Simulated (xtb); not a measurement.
# C2H3Cl (SMILES C=CCl) at GFN1-xTB

What is the energy change on altering one bond length of C2H3Cl at GFN1-xTB? 

The results are computed with xtb 6.7.1.

5 further runs of the same task are left out: 1 that didn't finish, 4 set aside as unsound or not needed.

**The experiment to reproduce.**

From NIST CCCBDB, for the gas: dipole moment 1.45 D.

The runs below are set against these values where they give the same quantity.

## 1. The molecule

C2H3Cl: 6 atoms, total charge 0, spin state singlet. SMILES: `C=CCl`. Geometry: optimised at GFN2-xTB.

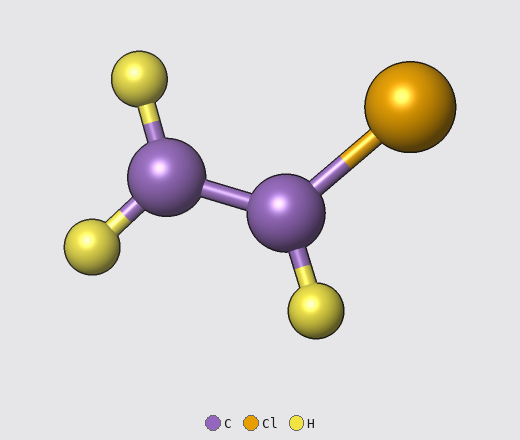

The structure, seen from a chosen angle (carbon purple, chlorine amber, hydrogen yellow).

## 2. Energy and forces at GFN1-xTB

.CHRG

```
0
```

.UHF

```
0
```

struc.tmol

```
$coord
     -0.850716906784      0.365151779061     -1.028370059760  c
      0.729963407420     -0.035205597702      0.853268037052  c
      1.694914258438     -3.007177873901      1.751757220267  cl
     -1.642379872174     -1.152203812707     -2.125091513448  h
     -1.412419100068      2.257391239433     -1.514615488888  h
      1.559798840527      1.451101793839      1.975727560557  h
$end
```

The run is started by

```sh
$ xtb struc.tmol --gfn 1 --grad --json | tee struc.out
```

The log of the run, cut to the lines that bear on the results:

```text
* xtb version 6.7.1
[...]
          :  # basis functions                  24          :
[...]
          :  # electrons                        18          :
[...]
          :  Hamiltonian                  GFN1-xTB          :
[...]
          :  net charge                          0          :
          :  unpaired electrons                  0          :
[...]
   *** convergence criteria satisfied after 9 iterations ***
[...]
         ::                     SUMMARY                     ::
         :::::::::::::::::::::::::::::::::::::::::::::::::::::
         :: total energy             -10.058694748462 Eh    ::
         :: gradient norm              0.007950536220 Eh/a0 ::
         :: HOMO-LUMO gap              4.893174872963 eV    ::
         ::.................................................::
         :: SCC energy               -10.172389018888 Eh    ::
         :: -> electrostatic           0.002305412026 Eh    ::
         :: repulsion energy           0.115139572270 Eh    ::
         :: dispersion energy         -0.001445301844 Eh    ::
         :: halogen bond corr.         0.000000000000 Eh    ::
         :: add. restraining           0.000000000000 Eh    ::
         :: total charge               0.000000000000 e     ::
         :::::::::::::::::::::::::::::::::::::::::::::::::::::
[...]
         9        2.0000           -0.4361509             -11.8683 (HOMO)
        10                         -0.2563300              -6.9751 (LUMO)
[...]
     #   Z sym  total        # sym  WBO       # sym  WBO       # sym  WBO
 ---------------------------------------------------------------------------
     1   6 c    3.994 --     2 c    1.960     4 h    0.978     5 h    0.971
     2   6 c    3.945 --     1 c    1.960     3 cl   1.003     6 h    0.979
     3  17 cl   1.129 --     2 c    1.003
     4   1 h    1.006 --     1 c    0.978
     5   1 h    1.005 --     1 c    0.971
     6   1 h    1.010 --     2 c    0.979
 ---------------------------------------------------------------------------
[...]
          | TOTAL ENERGY              -10.058694748462 Eh   |
          | GRADIENT NORM               0.007950536220 Eh/α |
          | HOMO-LUMO GAP               4.893174872963 eV   |
           -------------------------------------------------
[...]
```

Standard error:

```text
normal termination of xtb
```

Run time: 0.035 s. Hardware: 1 thread of Intel Xeon Platinum 8488C (Sapphire Rapids), shared host.

## 3. The distorted shape

struc.tmol

```
$coord
     -1.333203670650      1.851171932231     -1.477624099998  c
      0.247476643555      1.450814555468      0.404013996814  c
      1.694914258438     -3.007177873901      1.751757220267  cl
     -2.124866636039      0.333816340463     -2.574345553686  h
     -1.894905863933      3.743411392603     -1.963869529125  h
      1.077312076662      2.937121947009      1.526473520320  h
$end
```

The run is started by

```sh
$ xtb struc.tmol --grad --acc 0.001 --gfn 1 --wbo --parallel 1 > struc.out
```

The log of the run, cut to the lines that bear on the results:

```text
* xtb version 6.7.1
[...]
          :  # basis functions                  24          :
[...]
          :  # electrons                        18          :
[...]
          :  Hamiltonian                  GFN1-xTB          :
[...]
          :  net charge                          0          :
          :  unpaired electrons                  0          :
[...]
   *** convergence criteria satisfied after 13 iterations ***
[...]
         ::                     SUMMARY                     ::
         :::::::::::::::::::::::::::::::::::::::::::::::::::::
         :: total energy              -9.948831390600 Eh    ::
         :: gradient norm              0.082719446058 Eh/a0 ::
         :: HOMO-LUMO gap              1.586198604471 eV    ::
         ::.................................................::
         :: SCC energy               -10.053692810714 Eh    ::
         :: -> electrostatic           0.010501414070 Eh    ::
         :: repulsion energy           0.106258399961 Eh    ::
         :: dispersion energy         -0.001396979847 Eh    ::
         :: halogen bond corr.         0.000000000000 Eh    ::
         :: add. restraining           0.000000000000 Eh    ::
         :: total charge               0.000000000000 e     ::
         :::::::::::::::::::::::::::::::::::::::::::::::::::::
[...]
         9        2.0000           -0.4444446             -12.0940 (HOMO)
        10                         -0.3861529             -10.5078 (LUMO)
[...]
     #   Z sym  total        # sym  WBO       # sym  WBO       # sym  WBO
 ---------------------------------------------------------------------------
     1   6 c    3.995 --     2 c    2.096     4 h    0.957     5 h    0.912
     2   6 c    3.912 --     1 c    2.096     6 h    0.974     3 cl   0.807
     3  17 cl   0.940 --     2 c    0.807
     4   1 h    1.005 --     1 c    0.957
     5   1 h    0.998 --     1 c    0.912
     6   1 h    1.015 --     2 c    0.974
 ---------------------------------------------------------------------------
[...]
          | TOTAL ENERGY               -9.948831390600 Eh   |
          | GRADIENT NORM               0.082719446058 Eh/α |
          | HOMO-LUMO GAP               1.586198604471 eV   |
           -------------------------------------------------
[...]
```

Standard error:

```text
normal termination of xtb
```

Run time: 0.035 s. Hardware: 1 thread of Intel Xeon Platinum 8488C (Sapphire Rapids), shared host.

## 4. Results

At GFN1-xTB:

| quantity | value |
| --- | --- |
| first shape: total energy | -10.05869 Eh |
| first shape: dipole moment | 1.42 D |
| first shape: HOMO energy | -11.87 eV |
| first shape: LUMO energy | -6.98 eV |
| first shape: HOMO–LUMO gap | 4.89 eV |
| first shape: dispersion energy | -3.79 kJ/mol |
| first shape: largest force on an atom | 0.246 eV/Å |
| distorted shape: total energy | -9.94883 Eh |
| distorted shape: dipole moment | 4.04 D |
| distorted shape: HOMO energy | -12.09 eV |
| distorted shape: LUMO energy | -10.51 eV |
| distorted shape: HOMO–LUMO gap | 1.59 eV |
| distorted shape: dispersion energy | -3.67 kJ/mol |
| distorted shape: largest force on an atom | 3.330 eV/Å |
| energy change with the C2–Cl3 bond stretched from 1.721 to 2.581 Å | 2.990 eV |

**Reading.** With the C2–Cl3 bond stretched from 1.721 to 2.581 Å the energy rises by 2.99 eV (288 kJ/mol). The first shape isn't relaxed at this level, so the change isn't measured from a minimum. Mulliken charges (first shape) run from -0.11 on Cl3 to +0.09 on C2. The measured dipole moment is 1.45 D (NIST CCCBDB); the computed value is 0.03 D (1.8 %) too low. Mulliken charges (distorted shape) run from -0.26 on Cl3 to +0.09 on H5.
